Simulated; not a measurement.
# 1T-CoCl₂ monolayer: density of states by spin

1T-CoCl₂ monolayer; a = 3.540 Å in the plane. Calculated with the PBEsol functional (a plane-wave cutoff of 420 eV and 12 × 12 × 1 k-points). Moments: Cl 0.2 μB and Co 2.5 μB, all in one direction. Other orders can lie lower. The curves are smoothed (Gaussian, σ = 0.14 eV).

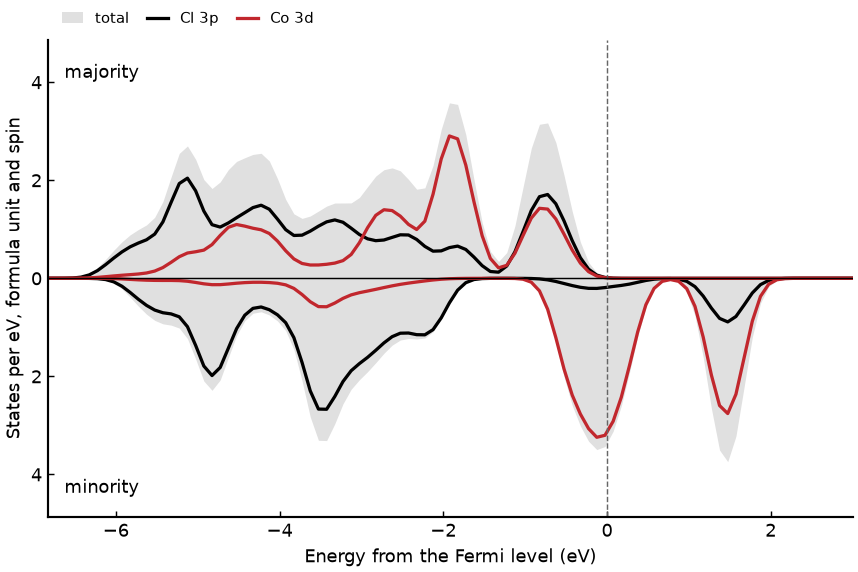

Filled majority states outnumber filled minority ones by 3.00 per formula unit: that is the net spin moment in μB. Only minority states cross the Fermi level; the other spin has a gap of about 4.4 eV there, so the calculation gives a half-metal. Averaged over filled and empty states, the Co 3d states of the two spins are centred at −2.7 and −0.2 eV, an exchange splitting of 2.5 eV. A measurement may find a gap here, which a calculation loses easily through its functional, its magnetic order or a cell that keeps atoms alike.

Measured cost: 30 s on 2 threads of Intel Xeon Platinum 8488C (Sapphire Rapids), shared host (SCF, states at listed k-points, fields at the nuclei and DOS, PBEsol, spin-polarised, CoCl2, 3 atoms, k-mesh 12×12×1, cutoff 420 eV).
